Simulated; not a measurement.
# Vibrational modes of ScGa₃

ScGa₃ in the cubic space group Pm3̄m. The arrows show how the atoms move in two of the vibrations at the zone centre; half a period later all arrows turn round. Modes computed with PBEsol by linear response (a plane-wave cutoff of 420 eV and 12 × 12 × 12 k-points), at the computed lattice constants.

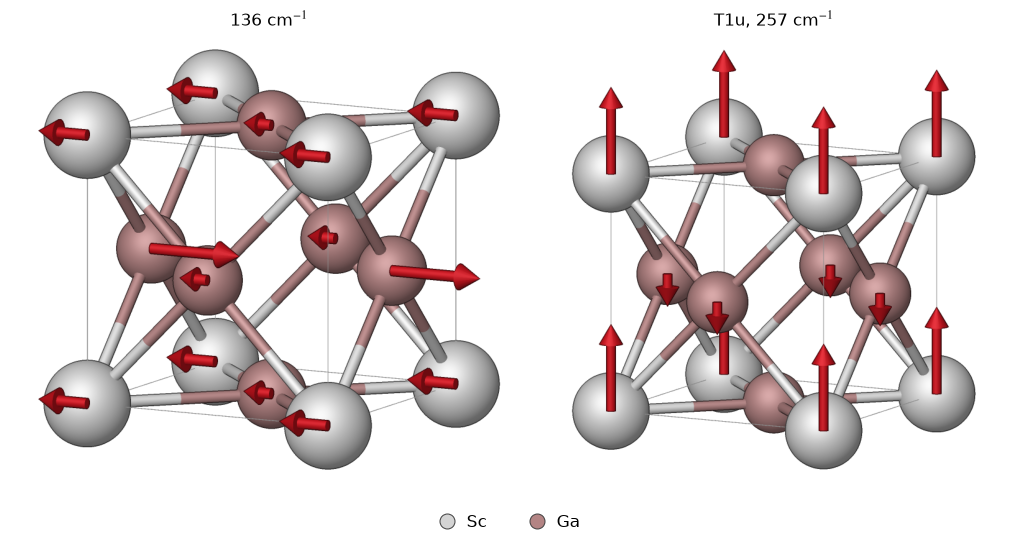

The mode at 136 cm⁻¹ is threefold, so the motion can also point elsewhere; in it Ga has 86 % of the kinetic energy. The T1u mode at 257 cm⁻¹ is threefold, so the motion can also point elsewhere; in it Sc has 68 % of the kinetic energy.

The run (DFPT phonons, PBEsol, ScGa3, 4 atoms, k-mesh 12×12×12, cutoff 420 eV) took 4.1 min on 4 threads of Intel Xeon at 2.50GHz (Skylake/Cascade Lake), shared host.
